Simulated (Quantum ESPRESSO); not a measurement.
**PbF2: band-structure run (part 1 of 2)**

The run: band-structure run of PbF2 (Fm-3m, 3 atoms in the cell). Method and program: Kohn-Sham DFT of a periodic cell, HLE16, spin-orbit coupling, PseudoDojo 0.4 FR PBE stringent (Quantum ESPRESSO 7.5).

The structure derives from an entry of the Crystallography Open Database.

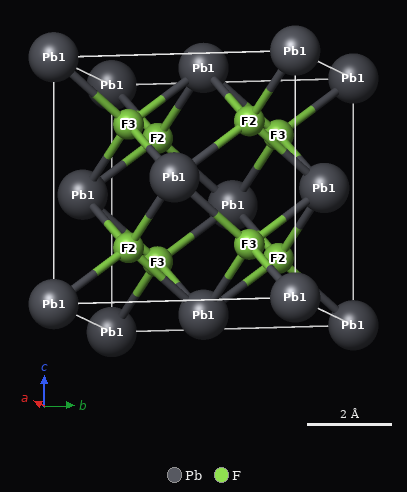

**Figure 1.** The input geometry (ball-and-stick view of the cell 4 times as large as that of the calculation, set on its symmetry axes, seen at an oblique angle; atoms are numbered from 1 in the order of the input). An atom can appear more than once, as a periodic image. Near neighbours in the periodic cell (some may lie outside the picture): Pb has 8 F at 2.57 Å; F has 4 Pb at 2.57 Å.

Input file:
```
&CONTROL
  calculation = 'scf'
  prefix = 'pwscf'
  outdir = './tmp'
  pseudo_dir = './pseudo'
  tprnfor = .true.
  tstress = .true.
  disk_io = 'low'
/
&SYSTEM
  ibrav = 0
  nat = 3
  ntyp = 2
  ecutwfc = 90
  nbnd = 58
  input_dft = 'XC-000I-000I-545L-000I-000I-000I'
  occupations = 'smearing'
  smearing = 'fd'
  degauss = 0.00999582
  noncolin = .true.
  lspinorb = .true.
  starting_magnetization(1) = 0.0227
  angle1(1) = 0
  angle2(1) = 0
  starting_magnetization(2) = 0
/
&ELECTRONS
  conv_thr = 6d-10
  electron_maxstep = 120
  mixing_beta = 0.3
  mixing_ndim = 16
/
ATOMIC_SPECIES
Pb   207.2000 Pb.upf
F     18.9984 F.upf
CELL_PARAMETERS angstrom
   0.0000000000    2.9636600000    2.9636600000
   2.9636600000    0.0000000000    2.9636600000
   2.9636600000    2.9636600000    0.0000000000
ATOMIC_POSITIONS crystal
Pb     0.0000000000    0.0000000000    0.0000000000
F      0.7500000000    0.7500000000    0.7500000000
F      0.2500000000    0.2500000000    0.2500000000
K_POINTS automatic
4 4 4 0 0 0
```

File pp_density.in:
```
&INPUTPP
  prefix = 'pwscf'
  outdir = './tmp'
  filplot = 'density.dat'
  plot_num = 0
/
&PLOT
  nfile = 1
  filepp(1) = 'density.dat'
  iflag = 3
  output_format = 6
  fileout = 'density.cube'
/
```

File pp_potential.in:
```
&INPUTPP
  prefix = 'pwscf'
  outdir = './tmp'
  filplot = 'potential.dat'
  plot_num = 11
/
&PLOT
  nfile = 1
  filepp(1) = 'potential.dat'
  iflag = 3
  output_format = 6
  fileout = 'potential.cube'
/
```

File bands.in:
```
&CONTROL
  calculation = 'bands'
  prefix = 'pwscf'
  outdir = './tmp'
  pseudo_dir = './pseudo'
  disk_io = 'low'
  verbosity = 'high'
/
&SYSTEM
  ibrav = 0
  nat = 3
  ntyp = 2
  ecutwfc = 90
  nbnd = 58
  input_dft = 'XC-000I-000I-545L-000I-000I-000I'
  occupations = 'smearing'
  smearing = 'fd'
  degauss = 0.00999582
  noncolin = .true.
  lspinorb = .true.
  starting_magnetization(1) = 0.0227
  angle1(1) = 0
  angle2(1) = 0
  starting_magnetization(2) = 0
/
&ELECTRONS
  conv_thr = 1d-08
  electron_maxstep = 120
  mixing_beta = 0.3
  mixing_ndim = 16
  diago_full_acc = .true.
/
ATOMIC_SPECIES
Pb   207.2000 Pb.upf
F     18.9984 F.upf
CELL_PARAMETERS angstrom
   0.0000000000    2.9636600000    2.9636600000
   2.9636600000    0.0000000000    2.9636600000
   2.9636600000    2.9636600000    0.0000000000
ATOMIC_POSITIONS crystal
Pb     0.0000000000    0.0000000000    0.0000000000
F      0.7500000000    0.7500000000    0.7500000000
F      0.2500000000    0.2500000000    0.2500000000
K_POINTS crystal
60
 0.0000000000  0.0000000000  0.0000000000 1
 0.0625000000  0.0000000000  0.0625000000 1
 0.1250000000  0.0000000000  0.1250000000 1
 0.1875000000  0.0000000000  0.1875000000 1
 0.2500000000  0.0000000000  0.2500000000 1
 0.3125000000  0.0000000000  0.3125000000 1
 0.3750000000  0.0000000000  0.3750000000 1
 0.4375000000  0.0000000000  0.4375000000 1
 0.5000000000  0.0000000000  0.5000000000 1
 0.5000000000  0.0625000000  0.5625000000 1
 0.5000000000  0.1250000000  0.6250000000 1
 0.5000000000  0.1875000000  0.6875000000 1
 0.5000000000  0.2500000000  0.7500000000 1
 0.4375000000  0.3125000000  0.7500000000 1
 0.3750000000  0.3750000000  0.7500000000 1
 0.3375000000  0.3375000000  0.6750000000 1
 0.3000000000  0.3000000000  0.6000000000 1
 0.2625000000  0.2625000000  0.5250000000 1
 0.2250000000  0.2250000000  0.4500000000 1
 0.1875000000  0.1875000000  0.3750000000 1
 0.1500000000  0.1500000000  0.3000000000 1
 0.1125000000  0.1125000000  0.2250000000 1
 0.0750000000  0.0750000000  0.1500000000 1
 0.0375000000  0.0375000000  0.0750000000 1
 0.0000000000  0.0000000000  0.0000000000 1
 0.0625000000  0.0625000000  0.0625000000 1
 0.1250000000  0.1250000000  0.1250000000 1
 0.1875000000  0.1875000000  0.1875000000 1
 0.2500000000  0.2500000000  0.2500000000 1
 0.3125000000  0.3125000000  0.3125000000 1
 0.3750000000  0.3750000000  0.3750000000 1
 0.4375000000  0.4375000000  0.4375000000 1
 0.5000000000  0.5000000000  0.5000000000 1
 0.5250000000  0.4500000000  0.5250000000 1
 0.5500000000  0.4000000000  0.5500000000 1
 0.5750000000  0.3500000000  0.5750000000 1
 0.6000000000  0.3000000000  0.6000000000 1
 0.6250000000  0.2500000000  0.6250000000 1
 0.5833333333  0.2500000000  0.6666666667 1
 0.5416666667  0.2500000000  0.7083333333 1
 0.5000000000  0.2500000000  0.7500000000 1
 0.5000000000  0.2857142857  0.7142857143 1
 0.5000000000  0.3214285714  0.6785714286 1
 0.5000000000  0.3571428571  0.6428571429 1
 0.5000000000  0.3928571429  0.6071428571 1
 0.5000000000  0.4285714286  0.5714285714 1
 0.5000000000  0.4642857143  0.5357142857 1
 0.5000000000  0.5000000000  0.5000000000 1
 0.4821428571  0.4821428571  0.5357142857 1
 0.4642857143  0.4642857143  0.5714285714 1
 0.4464285714  0.4464285714  0.6071428571 1
 0.4285714286  0.4285714286  0.6428571429 1
 0.4107142857  0.4107142857  0.6785714286 1
 0.3928571429  0.3928571429  0.7142857143 1
 0.3750000000  0.3750000000  0.7500000000 1
 0.6250000000  0.2500000000  0.6250000000 1
 0.5937500000  0.1875000000  0.5937500000 1
 0.5625000000  0.1250000000  0.5625000000 1
 0.5312500000  0.0625000000  0.5312500000 1
 0.5000000000  0.0000000000  0.5000000000 1
```

Hardware: 1 thread of AMD EPYC (Zen 3), 24 GiB of memory available, shared host.

Run as:
```bash
OMP_NUM_THREADS=1 pw.x -in pw.in > pw.out
OMP_NUM_THREADS=1 pp.x -in pp_density.in > pp_density.out
OMP_NUM_THREADS=1 pp.x -in pp_potential.in > pp_potential.out
OMP_NUM_THREADS=1 pw.x -in bands.in > bands.out
```

The program's output:
```
This program is part of the open-source Quantum ESPRESSO suite
     for quantum simulation of materials; please cite
         "P. Giannozzi et al., J. Phys.:Condens. Matter 21 395502 (2009);
         "P. Giannozzi et al., J. Phys.:Condens. Matter 29 465901 (2017);
         "P. Giannozzi et al., J. Chem. Phys. 152 154105 (2020);
          URL
     in publications or presentations arising from this work. More details at

     IMPORTANT: XC functional enforced from input :
     Exchange-correlation= XC-000I-000I-545L-000I-000I-000I
                           (   0   0   0 545   0   0   0)
     Any further DFT definition will be discarded
     Please, verify this is what you really want

     Fixed quantization axis for GGA:     0.000000    0.000000    1.000000
     Message from routine setup:
     using ibrav=0 with symmetry is DISCOURAGED, use correct ibrav instead

     G-vector sticks info
     --------------------
     sticks:   dense  smooth     PW     G-vecs:    dense   smooth      PW
     Sum        1555    1555    439                40677    40677    6183

     Using Slab Decomposition

     bravais-lattice index     =            0
     lattice parameter (alat)  =       7.9203  a.u.
     unit-cell volume          =     351.3272 (a.u.)^3
     number of atoms/cell      =            3
     number of atomic types    =            2
     number of electrons       =        36.00
     number of Kohn-Sham states=           58
     kinetic-energy cutoff     =      90.0000  Ry
     charge density cutoff     =     360.0000  Ry
     scf convergence threshold =      6.0E-10
     mixing beta               =       0.3000
     number of iterations used =           16  plain     mixing
     Exchange-correlation= XC-000I-000I-545L-000I-000I-000I
                           (   0   0   0 545   0   0   0)
     Noncollinear calculation with spin-orbit

     celldm(1)=   7.920311  celldm(2)=   0.000000  celldm(3)=   0.000000
     celldm(4)=   0.000000  celldm(5)=   0.000000  celldm(6)=   0.000000

     crystal axes: (cart. coord. in units of alat)
               a(1) = (   0.000000   0.707107   0.707107 )
               a(2) = (   0.707107   0.000000   0.707107 )
               a(3) = (   0.707107   0.707107   0.000000 )

     reciprocal axes: (cart. coord. in units 2 pi/alat)
               b(1) = ( -0.707107  0.707107  0.707107 )
               b(2) = (  0.707107 -0.707107  0.707107 )
               b(3) = (  0.707107  0.707107 -0.707107 )

     PseudoPot. # 1 for Pb read from file:
     Pb.upf
     Pseudo is Norm-conserving + core correction, Zval = 22.0
     Generated using ONCVPSP code by D. R. Hamann
     Using radial grid of 1782 points, 10 beta functions with:
                l(1) =   0
                l(2) =   0
                l(3) =   1
                l(4) =   1
                l(5) =   1
                l(6) =   1
                l(7) =   2
                l(8) =   2
                l(9) =   2
               l(10) =   2

     PseudoPot. # 2 for F  read from file:
     F.upf
     Pseudo is Norm-conserving + core correction, Zval =  7.0
     Generated using ONCVPSP code by D. R. Hamann
     Using radial grid of  832 points,  8 beta functions with:
                l(1) =   0
                l(2) =   0
                l(3) =   1
                l(4) =   1
                l(5) =   1
                l(6) =   1
                l(7) =   2
                l(8) =   2

     atomic species   valence    mass     pseudopotential
     Pb               22.00   207.20000     Pb( 1.00)
     F                 7.00    18.99840     F ( 1.00)

     16 Sym. Ops., with inversion, found

   Cartesian axes

     site n.     atom                  positions (alat units)
         1        Pb     tau(   1) = (   0.0000000   0.0000000   0.0000000  )
         2        F      tau(   2) = (   1.0606602   1.0606602   1.0606602  )
         3        F      tau(   3) = (   0.3535534   0.3535534   0.3535534  )

     number of k points=    13  Fermi-Dirac smearing, width (Ry)=  0.0100
                       cart. coord. in units 2pi/alat
        k(    1) = (   0.0000000   0.0000000   0.0000000), wk =   0.0156250
        k(    2) = (   0.1767767   0.1767767  -0.1767767), wk =   0.1250000
        k(    3) = (  -0.3535534  -0.3535534   0.3535534), wk =   0.0625000
        k(    4) = (   0.3535534   0.0000000   0.0000000), wk =   0.0625000
        k(    5) = (  -0.1767767  -0.5303301   0.5303301), wk =   0.2500000
        k(    6) = (   0.0000000  -0.3535534   0.3535534), wk =   0.1250000
        k(    7) = (  -0.7071068   0.0000000   0.0000000), wk =   0.0312500
        k(    8) = (  -0.7071068   0.3535534   0.0000000), wk =   0.0625000
        k(    9) = (   0.0000000   0.0000000   0.3535534), wk =   0.0312500
        k(   10) = (  -0.5303301   0.5303301  -0.1767767), wk =   0.1250000
        k(   11) = (  -0.3535534   0.3535534   0.0000000), wk =   0.0625000
        k(   12) = (   0.0000000   0.0000000  -0.7071068), wk =   0.0156250
        k(   13) = (   0.0000000  -0.7071068   0.3535534), wk =   0.0312500

     Dense  grid:    40677 G-vectors     FFT dimensions: (  48,  48,  48)

     WARNING: libxc functional with ID  545 depends
      on external parameters: check the user_guide of
      QE if you need to modify them or to check their
      default values.
     Generating pointlists ...
     new r_m :   0.2526 (alat units)  2.0007 (a.u.) for type    1
     new r_m :   0.2526 (alat units)  2.0007 (a.u.) for type    2

     Initial potential from superposition of free atoms

     starting charge      35.9974, renormalised to      36.0000

 ==============================================================================
     atom number    1 relative position :    0.0000   0.0000   0.0000
     charge :    18.766557  (integrated on a sphere of radius 0.253)
     magnetization :          0.000000    0.000000    0.425178
     magnetization/charge:    0.000000    0.000000    0.022656
     polar coord.: r, theta, phi [deg] :     0.425178    0.000000  360.000000

 ==============================================================================

 ==============================================================================
     atom number    2 relative position :    1.0607   1.0607   1.0607
     charge :     6.924467  (integrated on a sphere of radius 0.253)
     magnetization :          0.000000    0.000000    0.006692
     magnetization/charge:    0.000000    0.000000    0.000966
     polar coord.: r, theta, phi [deg] :     0.006692    0.000000  360.000000

 ==============================================================================

 ==============================================================================
     atom number    3 relative position :    0.3536   0.3536   0.3536
     charge :     6.924467  (integrated on a sphere of radius 0.253)
     magnetization :          0.000000    0.000000    0.006692
     magnetization/charge:    0.000000    0.000000    0.000966
     polar coord.: r, theta, phi [deg] :     0.006692    0.000000  360.000000

 ==============================================================================
     Starting wfcs are   42 randomized atomic wfcs +   16 random wfcs

     Self-consistent Calculation

     iteration #  1     ecut=    90.00 Ry     beta= 0.30
     Davidson diagonalization with overlap
     ethr =  1.00E-02,  avg # of iterations =  7.4

     total energy              =    -541.74766382 Ry
     estimated scf accuracy    <       1.64624291 Ry

     total magnetization       =    -0.00    -0.00     0.00 Bohr mag/cell
     absolute magnetization    =     0.02 Bohr mag/cell

     iteration #  2     ecut=    90.00 Ry     beta= 0.30
     Davidson diagonalization with overlap
     ethr =  4.57E-03,  avg # of iterations =  1.4

     total energy              =    -541.76171973 Ry
     estimated scf accuracy    <       0.24297581 Ry

     total magnetization       =    -0.00    -0.00     0.00 Bohr mag/cell
     absolute magnetization    =     0.02 Bohr mag/cell

     iteration #  3     ecut=    90.00 Ry     beta= 0.30
     Davidson diagonalization with overlap
     ethr =  6.75E-04,  avg # of iterations =  2.3

     total energy              =    -541.81392833 Ry
     estimated scf accuracy    <       0.01915136 Ry

     total magnetization       =    -0.00    -0.00     0.00 Bohr mag/cell
     absolute magnetization    =     0.02 Bohr mag/cell

     iteration #  4     ecut=    90.00 Ry     beta= 0.30
     Davidson diagonalization with overlap
     ethr =  5.32E-05,  avg # of iterations =  7.4

     total energy              =    -541.81458473 Ry
     estimated scf accuracy    <       0.01747723 Ry

     total magnetization       =    -0.00     0.00     0.00 Bohr mag/cell
     absolute magnetization    =     0.01 Bohr mag/cell

     iteration #  5     ecut=    90.00 Ry     beta= 0.30
     Davidson diagonalization with overlap
     ethr =  4.85E-05,  avg # of iterations =  2.0

     total energy              =    -541.81989929 Ry
     estimated scf accuracy    <       0.00391820 Ry

     total magnetization       =     0.00     0.00    -0.00 Bohr mag/cell
     absolute magnetization    =     0.01 Bohr mag/cell

     iteration #  6     ecut=    90.00 Ry     beta= 0.30
     Davidson diagonalization with overlap
     ethr =  1.09E-05,  avg # of iterations =  7.2

     total energy              =    -541.82047294 Ry
     estimated scf accuracy    <       0.00010257 Ry

     total magnetization       =     0.00    -0.00    -0.00 Bohr mag/cell
     absolute magnetization    =     0.00 Bohr mag/cell

     iteration #  7     ecut=    90.00 Ry     beta= 0.30
     Davidson diagonalization with overlap
     ethr =  2.85E-07,  avg # of iterations =  3.5

     total energy              =    -541.82050545 Ry
     estimated scf accuracy    <       0.00000869 Ry

     total magnetization       =    -0.00    -0.00    -0.00 Bohr mag/cell
     absolute magnetization    =     0.00 Bohr mag/cell

     iteration #  8     ecut=    90.00 Ry     beta= 0.30
     Davidson diagonalization with overlap
     ethr =  2.41E-08,  avg # of iterations =  2.0

     total energy              =    -541.82051044 Ry
     estimated scf accuracy    <       0.00000166 Ry

     total magnetization       =    -0.00    -0.00    -0.00 Bohr mag/cell
     absolute magnetization    =     0.00 Bohr mag/cell

     iteration #  9     ecut=    90.00 Ry     beta= 0.30
     Davidson diagonalization with overlap
     ethr =  4.60E-09,  avg # of iterations =  2.0

     total energy              =    -541.82051030 Ry
     estimated scf accuracy    <       0.00000056 Ry

     total magnetization       =     0.00     0.00    -0.00 Bohr mag/cell
     absolute magnetization    =     0.00 Bohr mag/cell
```

Time and hardware: the HLE16 band structure with spin-orbit coupling behind this (3 atoms in its input) took 8 min on one thread of AMD EPYC 7B13 (Zen 3). The machine was shared, so the time is rough.
